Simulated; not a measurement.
# The complex V_Ga-H in Ga2O3 (R-3c) at charge −2

How does the lattice of Ga2O3 (R-3c) respond to V_Ga-H at charge −2, and which states lie at the filling edge? The model is a cell of 80 host atoms with 1 Ga taken out and 1 H put in.

Main program and level: unnamed code; plane-wave PAW DFT, PBEsol; relaxation and single points of a defect supercell at fixed charge in a uniform background.

### 1. Starting point

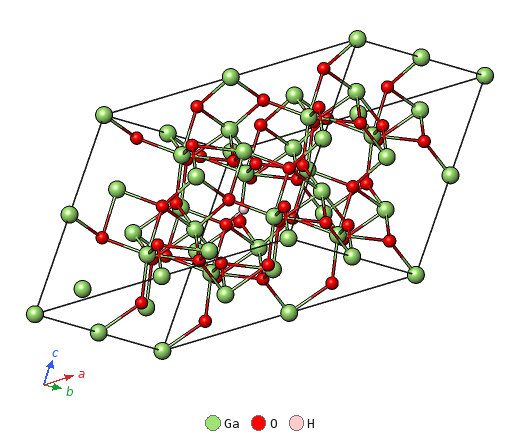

The cell as given, slightly off an axis (gallium green, oxygen red, hydrogen pink). Bonds to atoms that aren't drawn are left out. Some periodic images of atoms are drawn too.

The cell holds 80 atoms: 31 Ga, 48 O and 1 H. Its edges and angles: a = 10.665 Å, b = 10.665 Å, c = 10.665 Å, α = 55.9°, β = 55.9°, γ = 55.9°. It derives from Ga2O3 (space group R-3c). Nearest the centre at fractional (0.572, 0.572, 0.572): H80 at 0.93 Å, O57 at 1.93 Å, O35 at 1.93 Å, O66 at 1.93 Å, O68 at 2.08 Å, O39 at 2.08 Å, O60 at 2.08 Å, Ga73 at 2.84 Å. The cell carries charge −2.

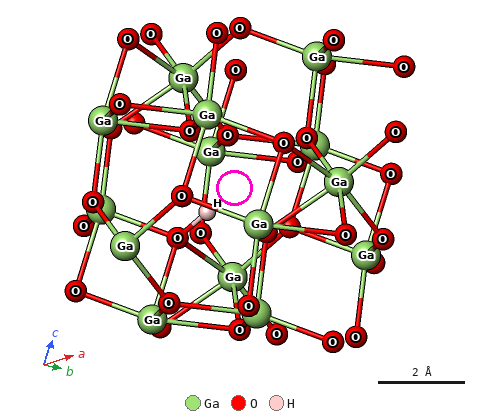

The atoms within 5 Å of the centre. A ring marks the centre wherever it is empty.

As a file:

```xyz
80
Lattice="5.0010 2.8873 8.9658 -5.0010 2.8873 8.9658 0.0000 -5.7747 8.9658" Properties=species:S:1:pos:R:3 pbc="T T T"
Ga    0.0000    0.0000   11.5084
Ga    0.0000    0.0000    8.6647
Ga    0.0000    0.0000    1.9403
Ga    0.0000    0.0000    4.7840
O     0.7571    1.5760    5.6036
O     0.9863   -1.4437    5.6036
O    -1.7434   -0.1323    5.6036
O    -0.7571   -1.5760    7.8451
O     1.7434    0.1323    7.8451
O    -0.9863    1.4437    7.8451
Ga    0.0000   -2.8873   15.9913
Ga    0.0000   -2.8873   13.1476
Ga    0.0000   -2.8873    6.4232
Ga    0.0000   -2.8873    9.2670
O     0.7571   -1.3114   10.0866
O     0.9863   -4.3310   10.0866
O    -1.7434   -3.0197   10.0866
O    -0.7571   -4.4633   12.3280
O     1.7434   -2.7550   12.3280
O    -0.9863   -1.4437   12.3280
Ga   -2.5005    1.4437   15.9913
Ga   -2.5005    1.4437   13.1476
Ga   -2.5005    1.4437    6.4232
Ga   -2.5005    1.4437    9.2670
O    -1.7434    3.0197   10.0866
O    -1.5142    0.0000   10.0866
O    -4.2439    1.3114   10.0866
O    -3.2576   -0.1323   12.3280
O    -0.7571    1.5760   12.3280
O    -3.4868    2.8873   12.3280
Ga   -2.5005   -1.4437   20.4742
Ga   -2.5005   -1.4437   17.6305
Ga   -2.5005   -1.4437   10.9061
Ga   -2.5005   -1.4437   13.7499
O    -1.7434    0.1323   14.5695
O    -1.5142   -2.8873   14.5695
O    -4.2439   -1.5760   14.5695
O    -3.2576   -3.0197   16.8109
O    -0.7571   -1.3114   16.8109
O    -3.4868    0.0000   16.8109
Ga    2.5005    1.4437   15.9913
Ga    2.5005    1.4437   13.1476
Ga    2.5005    1.4437    6.4232
Ga    2.5005    1.4437    9.2670
O     3.2576    3.0197   10.0866
O     3.4868    0.0000   10.0866
O     0.7571    1.3114   10.0866
O     1.7434   -0.1323   12.3280
O     4.2439    1.5760   12.3280
O     1.5142    2.8873   12.3280
Ga    2.5005   -1.4437   20.4742
Ga    2.5005   -1.4437   17.6305
Ga    2.5005   -1.4437   10.9061
Ga    2.5005   -1.4437   13.7499
O     3.2576    0.1323   14.5695
O     3.4868   -2.8873   14.5695
O     0.7571   -1.5760   14.5695
O     1.7434   -3.0197   16.8109
O     4.2439   -1.3114   16.8109
O     1.5142    0.0000   16.8109
Ga    0.0000    2.8873   20.4742
Ga    0.0000    2.8873   17.6305
Ga    0.0000    2.8873   10.9061
Ga    0.0000    2.8873   13.7499
O     0.7571    4.4633   14.5695
O     0.9863    1.4437   14.5695
O    -1.7434    2.7550   14.5695
O    -0.7571    1.3114   16.8109
O     1.7434    3.0197   16.8109
O    -0.9863    4.3310   16.8109
Ga    0.0000    0.0000   24.9572
Ga    0.0000    0.0000   22.1134
Ga    0.0000    0.0000   18.2328
O     0.7571    1.5760   19.0524
O     0.9863   -1.4437   19.0524
O    -1.7434   -0.1323   19.0524
O    -0.7571   -1.5760   21.2938
O     1.7434    0.1323   21.2938
O    -0.9863    1.4437   21.2938
H    -0.8395    0.0629   14.9952
```

Known beforehand: the electronic dielectric constant, (4.48, 4.48, 4.34), and the static one, (13.08, 13.08, 18.82), from a response run on this crystal (DFPT, PBEsol) at that run's own cell.

The cell's shortest repeat is 10.0 Å.

Spin is on, and the cell's moment is fixed at 2 μB.

### 2. Geometry, PBEsol

Each atom starts 0.05 Å or so off its site in a random direction. Forces are taken at one point at (¼, ¼, ¼). The cell holds 2 electrons more than the neutral one, with a uniform background that keeps it neutral on the whole. The moment is locked at 2 μB to get this spin state; other moments, where tried, are runs of their own.

Input file qm2_M2.relax/input.yaml:

```yaml
crystal:
  lattice:
    - [2.50051634, 1.4436738, 4.48291352]
    - [-2.50051634, 1.4436738, 4.48291352]
    - [0.0, -2.88734754, 4.48291354]
  atoms:
    - { symbol: Ga, position: [0.85572467, 0.85572467, 0.85572467] }
    - { symbol: Ga, position: [0.64427533, 0.64427533, 0.64427533] }
    - { symbol: Ga, position: [0.14427533, 0.14427533, 0.14427533] }
    - { symbol: Ga, position: [0.35572467, 0.35572467, 0.35572467] }
    - { symbol: O, position: [0.75, 0.4472156, 0.0527844] }
    - { symbol: O, position: [0.4472156, 0.0527844, 0.75] }
    - { symbol: O, position: [0.0527844, 0.75, 0.4472156] }
    - { symbol: O, position: [0.25, 0.5527844, 0.9472156] }
    - { symbol: O, position: [0.9472156, 0.25, 0.5527844] }
    - { symbol: O, position: [0.5527844, 0.9472156, 0.25] }
  supercell: [2, 2, 2]
  defects:
    - { vacancy: 72 }
    - { interstitial: { symbol: H, position: [0.477196, 0.645057, 0.550226] } }
total_charge: -2
basis:
  ecutwfc: 420
  xc_grid: 2
hamiltonian:
  xc: pbesol
  pseudopotentials: { kind: paw, paw: { folder: soft_1 }, xc_functional: pbe }
kpoints:
  mp_grid: { grid: [1, 1, 1], shift: [0.25, 0.25, 0.25] }
magnetization:
  spin_polarized: true
  initial_magnetization: 2
  spin_locking: { lock_magnetization: hard }
scf:
  occupations: { method: fixed }
  max_iter: 80
output:
  forces: true
  charged_corrections:
    epsilon: [4.48, 4.48, 4.34]
    static_epsilon: [13.08, 13.08, 18.82]
    defect_position: [0.572138, 0.572138, 0.572138]
relax:
  f_tol: 0.02
  max_steps: 80
  random_displacement: { amplitude: 0.05, seed: 121 }
checkpoint:
  write: "../qm2_M2.relax.run"
  compress: false
  write_wavefunctions: true
  write_every: 100000
```

Started as:

```bash
> dft run input.yaml --threads 4 --pin off --max-ram 15073MiB --backend cpu --events-out ev --progress --plain --runs-dir out
```

Numbers of over 12 decimals in the logs are rounded to 6 here.

What it wrote:

```text
[... repeated set-up lines and file paths are left out, and long positions are rounded to six places ...]
Engine: dft, aarch64-unknown-linux-gnu
Pseudopotentials: kind: paw
Pseudopotential: Ga, paw, valence charge 13, recommended cutoff 420 eV (normal), soft_1/Ga.paw
Pseudopotential: O, paw, valence charge 6, recommended cutoff 420 eV (normal), soft_1/O.paw
Pseudopotential: H, paw, valence charge 1, recommended cutoff 420 eV (normal), soft_1/H.paw
Functional definition: PBEsol
  exchange = pbesol_x
  correlation = pbesol_c
Crystal: 80 atoms, lattice volume = 776.784 Å³
Basis set: ecut = 420 eV, 15215 PW (Γ), exchange–correlation on 144×144×144 points (8 copies of the dense FFT grid, shifted against one another)
Bands: 428, of which v1, the nominal top of the filled ones, is band 347 counted from 1 (346 counted from 0)
Symmetry: 1 space group operations
k-points: 1
Non-local potential: Ga, projectors of the file, l = 0: 2, l = 1: 2, l = 2: 3, l = 3: 1
Non-local potential: O, projectors of the file, l = 0: 2, l = 1: 2, l = 2: 1
Non-local potential: H, projectors of the file, l = 0: 2, l = 1: 1
PAW form: soft (Blöchl's): semilocal exchange-correlation on the pseudo side does not see the compensation charge
PAW frozen core: Ga, regenerated for the run's functional, and the local potential with it (the file was generated under x = pbe(κ = 0.804, μ = 0.219515), c = pbe(β = 0.066725))
PAW frozen core: O, regenerated for the run's functional, and the local potential with it (the file was generated under x = pbe(κ = 0.804, μ = 0.219515), c = pbe(β = 0.066725))
PAW one-centre angular grid: Ga, 590 points (default); XC on 64 Gauss nodes
PAW one-centre angular grid: O, 110 points (default); XC on 64 Gauss nodes
PAW one-centre angular grid: H, 110 points (default); XC on 64 Gauss nodes
Initial density: superposition of atomic densities (chi_scale 0.1, normalization cell, long waves kept (reshape's long-wave potential 0.37 eV rms))
Starting moments: Σ|m| = 2 μB on 80 of 80 sites
Initial wavefunctions: pseudopotential atomic-orbital guess
Functional: x = pbesol(κ = 0.804, μ = 0.123457), c = pbesol(β = 0.046)
SCF iter   1: F=—  HF=-142988.922067 eV  |F-HF|=—  |Δ(HF+E_count)|=         —  Δρ=5.81e-2 (↑5.21e-2 ↓5.81e-2)  dr2=4.07e1  dr2_m=3.40e-1  M=2.000 μB ∫|m|=2.080 μB  β_m=0.30  ethr=3.10e-3  ⟨swp⟩=4.0  Hψ=2346  notcnv=0  defer=152
preconditioner: auto → Resta (q_TF=auto, 2.678 Å⁻¹)  ε∞=4.5  [insulator: Δε(μ)=0.152 eV  Ē_g=18.774 eV  n_scr=264 (ndim 8)  ℏωp=35.1 eV  f_vac=0.000  ε∞_Penn≈4.5]
spin=Collinear: Resta preconditioning applied to the charge; magnetization (m = ρ↑ − ρ↓) channel mixes plain (no charge-response kernel on spin).
SCF iter   2: F=—  HF=-142982.808426 eV  |F-HF|=—  |Δ(HF+E_count)|=    6.11e0  Δρ=4.13e-2 (↑3.54e-2 ↓4.13e-2)  dr2=2.05e1  dr2_m=4.35e-1  M=2.000 μB ∫|m|=2.089 μB  β_m=0.57  ethr=3.10e-3  ⟨swp⟩=3.0  Hψ=1531  notcnv=0  defer=156
SCF iter   3: F=—  HF=-142980.541970 eV  |F-HF|=—  |Δ(HF+E_count)|=    2.27e0  Δρ=3.50e-2 (↑1.76e-2 ↓3.50e-2)  dr2=1.84e1  dr2_m=8.86e-1  M=2.000 μB ∫|m|=2.171 μB  β_m=0.50  ethr=2.95e-3  ⟨swp⟩=3.0  Hψ=1410  notcnv=0  defer=158
SCF iter   4: F=—  HF=-142977.245534 eV  |F-HF|=—  |Δ(HF+E_count)|=    3.30e0  Δρ=2.02e-2 (↑4.39e-3 ↓2.02e-2)  dr2=4.76e0  dr2_m=5.83e-1  M=2.000 μB ∫|m|=2.166 μB  β_m=0.50  ethr=2.65e-3  ⟨swp⟩=2.0  Hψ=1246  notcnv=0  defer=156
SCF iter   5: F=—  HF=-142977.104801 eV  |F-HF|=—  |Δ(HF+E_count)|=   1.41e-1  Δρ=1.97e-2 (↑3.38e-3 ↓1.97e-2)  dr2=4.54e0  dr2_m=6.11e-1  M=2.000 μB ∫|m|=2.171 μB  β_m=0.46  ethr=6.85e-4  ⟨swp⟩=2.0  Hψ=1539  notcnv=0  defer=157
SCF iter   6: F=—  HF=-142976.789574 eV  |F-HF|=—  |Δ(HF+E_count)|=   3.15e-1  Δρ=1.29e-2 (↑2.62e-3 ↓1.29e-2)  dr2=1.81e0  dr2_m=2.92e-1  M=2.000 μB ∫|m|=2.151 μB  β_m=0.47  ethr=6.55e-4  ⟨swp⟩=2.0  Hψ=1310  notcnv=0  defer=157
SCF iter   7: F=—  HF=-142976.712690 eV  |F-HF|=—  |Δ(HF+E_count)|=   7.69e-2  Δρ=5.93e-3 (↑2.15e-3 ↓5.93e-3)  dr2=3.65e-1  dr2_m=7.01e-2  M=2.000 μB ∫|m|=2.131 μB  β_m=0.58  ethr=2.61e-4  ⟨swp⟩=2.0  Hψ=1241  notcnv=0  defer=157
SCF iter   8: F=—  HF=-142976.803324 eV  |F-HF|=—  |Δ(HF+E_count)|=   9.06e-2  Δρ=1.61e-2 (↑1.18e-3 ↓1.61e-2)  dr2=2.52e0  dr2_m=4.45e-1  M=2.000 μB ∫|m|=2.151 μB  β_m=0.51  ethr=5.26e-5  ⟨swp⟩=3.0  Hψ=1321  notcnv=0  defer=158  recentre
SCF iter   9: F=—  HF=-142976.738986 eV  |F-HF|=—  |Δ(HF+E_count)|=   6.43e-2  Δρ=5.42e-3 (↑7.93e-4 ↓5.42e-3)  dr2=3.14e-1  dr2_m=5.15e-2  M=2.000 μB ∫|m|=2.134 μB  β_m=0.48  ethr=5.26e-5  ⟨swp⟩=2.5  Hψ=1318  notcnv=0  defer=158
SCF iter  10: F=—  HF=-142976.729952 eV  |F-HF|=—  |Δ(HF+E_count)|=   9.03e-3  Δρ=5.78e-3 (↑2.84e-4 ↓5.78e-3)  dr2=3.13e-1  dr2_m=5.87e-2  M=2.000 μB ∫|m|=2.130 μB  β_m=0.59  ethr=4.53e-5  ⟨swp⟩=2.0  Hψ=1238  notcnv=0  defer=158
SCF iter  11: F=—  HF=-142976.728190 eV  |F-HF|=—  |Δ(HF+E_count)|=   1.76e-3  Δρ=4.88e-3 (↑2.31e-4 ↓4.88e-3)  dr2=2.38e-1  dr2_m=4.12e-2  M=2.000 μB ∫|m|=2.128 μB  β_m=0.69  ethr=4.50e-5  ⟨swp⟩=1.0  Hψ=704  notcnv=0  defer=152
SCF iter  12: F=—  HF=-142976.726757 eV  |F-HF|=—  |Δ(HF+E_count)|=   1.43e-3  Δρ=2.86e-3 (↑2.50e-4 ↓2.86e-3)  dr2=8.20e-2  dr2_m=1.44e-2  M=2.000 μB ∫|m|=2.128 μB  β_m=0.51  ethr=3.42e-5  ⟨swp⟩=2.5  Hψ=723  notcnv=0  defer=154
SCF iter  13: F=—  HF=-142976.725619 eV  |F-HF|=—  |Δ(HF+E_count)|=   1.14e-3  Δρ=2.41e-3 (↑1.18e-4 ↓2.41e-3)  dr2=5.75e-2  dr2_m=1.04e-2  M=2.000 μB ∫|m|=2.128 μB  β_m=0.66  ethr=1.18e-5  ⟨swp⟩=1.5  Hψ=705  notcnv=0  defer=156
SCF iter  14: F=—  HF=-142976.724377 eV  |F-HF|=—  |Δ(HF+E_count)|=   1.24e-3  Δρ=1.13e-3 (↑5.69e-5 ↓1.13e-3)  dr2=1.24e-2  dr2_m=2.26e-3  M=2.000 μB ∫|m|=2.127 μB  β_m=0.49  ethr=8.29e-6  ⟨swp⟩=1.0  Hψ=704  notcnv=0  defer=152
SCF iter  15: F=—  HF=-142976.724132 eV  |F-HF|=—  |Δ(HF+E_count)|=   2.45e-4  Δρ=5.35e-4 (↑3.41e-5 ↓5.35e-4)  dr2=2.76e-3  dr2_m=5.00e-4  M=2.000 μB ∫|m|=2.127 μB  β_m=0.47  ethr=1.78e-6  ⟨swp⟩=1.5  Hψ=709  notcnv=0  defer=152
SCF iter  16: F=—  HF=-142976.723298 eV  |F-HF|=—  |Δ(HF+E_count)|=   8.34e-4  Δρ=4.52e-4 (↑3.04e-5 ↓4.52e-4)  dr2=2.02e-3  dr2_m=3.52e-4  M=2.000 μB ∫|m|=2.126 μB  β_m=0.35  ethr=3.98e-7  ⟨swp⟩=2.0  Hψ=791  notcnv=0  defer=152
SCF iter  17: F=—  HF=-142976.723249 eV  |F-HF|=—  |Δ(HF+E_count)|=   4.87e-5  Δρ=4.30e-5 (↑1.35e-5 ↓4.30e-5)  dr2=1.88e-5  dr2_m=3.01e-6  M=2.000 μB ∫|m|=2.126 μB  β_m=0.47  ethr=2.91e-7  ⟨swp⟩=1.5  Hψ=707  notcnv=0  defer=152
SCF iter  18: F=—  HF=-142976.723248 eV  |F-HF|=—  |Δ(HF+E_count)|=   8.10e-7  Δρ=2.09e-5 (↑6.70e-6 ↓2.09e-5)  dr2=4.30e-6  dr2_m=7.71e-7  M=2.000 μB ∫|m|=2.126 μB  β_m=0.65  ethr=1.44e-9  ⟨swp⟩=3.0  Hψ=1932  notcnv=0
[...]
SCF iter   4: F=—  HF=-142979.089974 eV  |F-HF|=—  |Δ(HF+E_count)|=   4.44e-4  Δρ=1.67e-4 (↑1.24e-4 ↓1.67e-4)  dr2=3.29e-4  dr2_m=1.58e-5  M=2.000 μB ∫|m|=2.122 μB  β_m=0.27  ethr=5.83e-7  ⟨swp⟩=2.0  Hψ=735  notcnv=0  defer=152
SCF iter   5: F=—  HF=-142979.089989 eV  |F-HF|=—  |Δ(HF+E_count)|=   1.59e-5  Δρ=6.01e-5 (↑3.67e-5 ↓6.01e-5)  dr2=4.82e-5  dr2_m=5.04e-6  M=2.000 μB ∫|m|=2.122 μB  β_m=0.41  ethr=4.74e-8  ⟨swp⟩=2.0  Hψ=1260  notcnv=0  defer=152
SCF iter   6: F=—  HF=-142979.089180 eV  |F-HF|=—  |Δ(HF+E_count)|=   8.10e-4  Δρ=7.00e-5 (↑2.51e-5 ↓7.00e-5)  dr2=7.11e-5  dr2_m=5.99e-6  M=2.000 μB ∫|m|=2.122 μB  β_m=0.38  ethr=6.94e-9  ⟨swp⟩=2.0  Hψ=1314  notcnv=0  defer=152
SCF iter   7: F=—  HF=-142979.089184 eV  |F-HF|=—  |Δ(HF+E_count)|=   4.50e-6  Δρ=3.59e-5 (↑1.27e-5 ↓3.59e-5)  dr2=1.70e-5  dr2_m=1.82e-6  M=2.000 μB ∫|m|=2.122 μB  β_m=0.39  ethr=6.94e-9  ⟨swp⟩=2.0  Hψ=1314  notcnv=0  defer=152
SCF iter   8: F=—  HF=-142979.089184 eV  |F-HF|=—  |Δ(HF+E_count)|=   1.12e-7  Δρ=1.12e-5 (↑5.19e-6 ↓1.12e-5)  dr2=2.07e-6  dr2_m=1.45e-7  M=2.000 μB ∫|m|=2.122 μB  β_m=0.37  ethr=2.44e-9  ⟨swp⟩=2.0  Hψ=1030  notcnv=0  defer=152
SCF iter   9: F=—  HF=-142979.089184 eV  |F-HF|=—  |Δ(HF+E_count)|=   1.91e-7  Δρ=3.16e-6 (↑2.87e-6 ↓3.16e-6)  dr2=3.35e-7  dr2_m=3.27e-9  M=2.000 μB ∫|m|=2.122 μB  β_m=0.58  ethr=2.98e-10  ⟨swp⟩=2.0  Hψ=1314  notcnv=0  defer=152
SCF iter  10: F=—  HF=-142979.089184 eV  |F-HF|=—  |Δ(HF+E_count)|=   1.92e-7  Δρ=2.36e-6 (↑1.67e-6 ↓2.36e-6)  dr2=1.27e-7  dr2_m=4.25e-9  M=2.000 μB ∫|m|=2.122 μB  β_m=0.59  ethr=1.44e-11  ⟨swp⟩=4.0  Hψ=2267  notcnv=0
iter 11 did not close the SCF: its close was put off for a magnetic moment that had not settled (scf_convergence_deferred on its scf_iter line)
SCF iter  11: F=-142979.089184 eV  HF=-142979.089184 eV  |F-HF|=5.48e-8  |Δ(HF+E_count)|=   4.18e-8  Δρ=2.11e-6 (↑8.53e-7 ↓2.11e-6)  dr2=7.21e-8  dr2_m=4.78e-9  M=2.000 μB ∫|m|=2.122 μB  β_m=0.50  ethr=1.44e-11  ⟨swp⟩=3.0  Hψ=2228  notcnv=0
SCF iter  12: F=—  HF=-142979.089184 eV  |F-HF|=—  |Δ(HF+E_count)|=   3.43e-9  Δρ=4.03e-6 (↑5.11e-7 ↓4.03e-6)  dr2=1.92e-7  dr2_m=2.50e-8  M=2.000 μB ∫|m|=2.122 μB  β_m=0.34  ethr=1.04e-11  ⟨swp⟩=2.0  Hψ=1312  notcnv=0  defer=152  recentre
SCF iter  13: F=-142979.089184 eV  HF=-142979.089184 eV  |F-HF|=3.73e-9  |Δ(HF+E_count)|=   7.51e-9  Δρ=6.19e-7 (↑3.57e-7 ↓6.19e-7)  dr2=7.76e-9  dr2_m=3.82e-10  M=2.000 μB ∫|m|=2.122 μB  ethr=1.04e-11  ⟨swp⟩=1.0  Hψ=2173  notcnv=0
SCF 8 converged in 13 iterations: F = -142979.089184 eV  dr2 = 7.76e-9
relax step   8: F+E_penalty+E_count = -142979.08918429 eV  Δ(F+E_penalty+E_count) = -2.640e-3 eV  max|allowed force component| = 1.237e-2 eV/Å  Δτ_max = 0.0184 Å  (13 SCF iters, accepted)
NSCF: frozen V_eff on 1 k-points
the band table was solved once a step of the walk had ended and its energy, with any forces and stress, was formed, with the checks that follow a solve (3256 applications of the Hamiltonian). They found nothing against the state; [...]
SCF converged after 13 iterations
Stability checked in part: among states of this total moment the steps that led to this state did not find it unstable. No probe was made; neither looks for a lower state of another moment (fixed_total_moment; see scf.lower_state_search)
Magnetization: 2.0000 μB (348.0000 up, 346.0000 down)
Absolute magnetization: 2.0247 μB (∫|ρ↑−ρ↓|, with the PAW one-centre terms)
Spin contamination: 0.0016 ħ² per cell (⟨S²⟩ above its minimum at these occupations)
Per-site moments (μB) at R_I (Å): [(0.00616059, 0.795331), (0.0060674, 0.793674), (0.00646978, 0.794416), [... 77 left out ...]
Free energy (F): -142979.089184 eV
Harris-Foulkes:  -142979.089184 eV  (|F-HF|=3.73e-9)
Internal energy: -142979.089184 eV  (E = F + TS)
E sigma→0 (E₀):  -142979.089184 eV
Fermi energy:    10.398503 (↑ 11.858067, ↓ 8.841584) eV
--- Per-component energies (eV) ---
  E_band       = -236.850495
  E_kinetic    = 11639.444898
  E_local      = -51736.031951  (includes V_loc(G=0)·N_el)
  E_nonlocal   = -128.674371
  E_hartree    = 30659.867392
  E_xc         = -5338.919470
  E_vxc        = -6101.852138  (∫ρ·V_xc dr)
  E_paw        = -68358.324889  (= ΣΔE_a)
  E_vpaw       = -15229.501151  (= ΣTr[D̂ρ^β])
  E_aug_tail   = 0.030707  (compensation charges beyond the density's cutoff)
  E_ewald      = -59744.927672
  E_core_change = 28.446172  (= ΣΔE_core)
  E_smearing   = -0.000000  (= −TS)
  E_closure    = -0.000000  (closes the sum)
  E_deformation_potential = -36.376197  (in the stress; not in F)
  Σ components = -142979.089184   (vs F -142979.089184, Δ=0.00e0)
--- Forces (eV/Å), atoms counted from 1 ---
  atom   1  Ga     0.00002261     0.00004740     0.00064667
  atom   2  Ga     0.00032727     0.00293562     0.00082646
  [... 8 atoms left out ...]
  atom  11  Ga     0.00513319     0.00516962    -0.00299318
  [... 23 atoms left out ...]
  atom  35  O      0.00577363    -0.00695422    -0.00134200
  [... 3 atoms left out ...]
  atom  39  O      0.00207985    -0.00079388    -0.00137323
  [... 1 atom left out ...]
  atom  41  Ga     0.00369274    -0.00777891     0.00467709
  [... 15 atoms left out ...]
  atom  57  O      0.00114475    -0.00088424    -0.00085768
  [... 2 atoms left out ...]
  atom  60  O     -0.00305367     0.00348144    -0.00088133
  [... 5 atoms left out ...]
  atom  66  O     -0.00063527     0.00476900     0.00042462
  [... 1 atom left out ...]
  atom  68  O     -0.00383312    -0.00031590    -0.00263490
  [... 4 atoms left out ...]
  atom  73  Ga     0.00378791    -0.00204386    -0.00512851
  [... 6 atoms left out ...]
  atom  80  H     -0.01237073    -0.00549424     0.00239469
  max |Σ_I F_I| component: 4.74e-5 eV/Å
--- Charged-cell corrections in eV (Makov–Payne, q = -2.000 e, ε = [13.080, 13.080, 18.820]) ---
  F (periodic)     = -142979.089184  (uncorrected; the corrections below are reported, never added to it)
  E_corr1          = +0.612198  (monopole, q²α_M/2ε̄L, of the cell on which ε is isotropic)
  F Makov-Payne    = -142978.476987  (F + E_corr1; no measured alignment; for a localised charge, not one spread in a band: unchecked)
  no potential alignment in this run, which stands beside a crystal: run the host's input off dft write-host-input, and read the two finished runs by dft place-levels (neither reads a slab, a wire or a sheet, whose cell leaves a vacuum)
--- Band table (eV) ---
  k-point 0 ↑: bands = ["-10.3277", "-10.0106", "-9.6852", "-9.4378", [... 420 left out ...] "20.4631", "20.5367", "20.6400", "20.7035"]
  k-point 0 ↓: bands = ["-10.3030", "-9.9903", "-9.6527", "-9.4121", [... 420 left out ...] "20.4982", "20.5747", "20.6777", "20.7402"]
--- Relaxed structure (8 steps of the walk, 7 accepted, 0 SCFs on fresh bases) ---
  F+E_penalty+E_count = -142979.08918429 eV   max|allowed force component| = 1.237e-2 eV/Å
  atoms:
    - { symbol: Ga, position: [0.428276, 0.426623, 0.428056] }
    - { symbol: Ga, position: [0.319849, 0.322204, 0.320570] }
    [... 8 atoms left out ...]
    - { symbol: Ga, position: [0.434619, 0.435770, 0.912957] }
    [... 23 atoms left out ...]
    - { symbol: O, position: [0.373438, 0.721462, 0.530446] }
    [... 3 atoms left out ...]
    - { symbol: O, position: [0.468971, 0.631651, 0.786421] }
    [... 1 atom left out ...]
    - { symbol: Ga, position: [0.911300, 0.433790, 0.437052] }
    [... 15 atoms left out ...]
    - { symbol: O, position: [0.520542, 0.367388, 0.732733] }
    [... 2 atoms left out ...]
    - { symbol: O, position: [0.787694, 0.468222, 0.632557] }
    [... 5 atoms left out ...]
    - { symbol: O, position: [0.733337, 0.520177, 0.366185] }
    [... 1 atom left out ...]
    - { symbol: O, position: [0.631764, 0.786188, 0.467958] }
    [... 4 atoms left out ...]
    - { symbol: Ga, position: [0.671695, 0.670798, 0.671658] }
    [... 6 atoms left out ...]
    - { symbol: H, position: [0.469112, 0.620893, 0.545866] }
```

The job ended after 8 min (4 threads of Arm Neoverse V1, shared host; peak memory 3.9 GiB).

(Part 1 of 2 ends here.)

[Logs are printed without paths, hosts, clocks, repeated set-up lines and the standing remarks that a program may print on its own settings, such as how far it seeks lower states.]

[Hosts, paths, dates, database ids (printed as entryN), source tags and the programs' standing remarks are cut or masked in the printed files.]

[A defect's name tells the site on which it was built; relaxed atoms can leave that site.]

[For some hosts the program warned that the k-mesh of the response run may be too coarse for force constants and the static dielectric constant; such warnings are not shown here.]
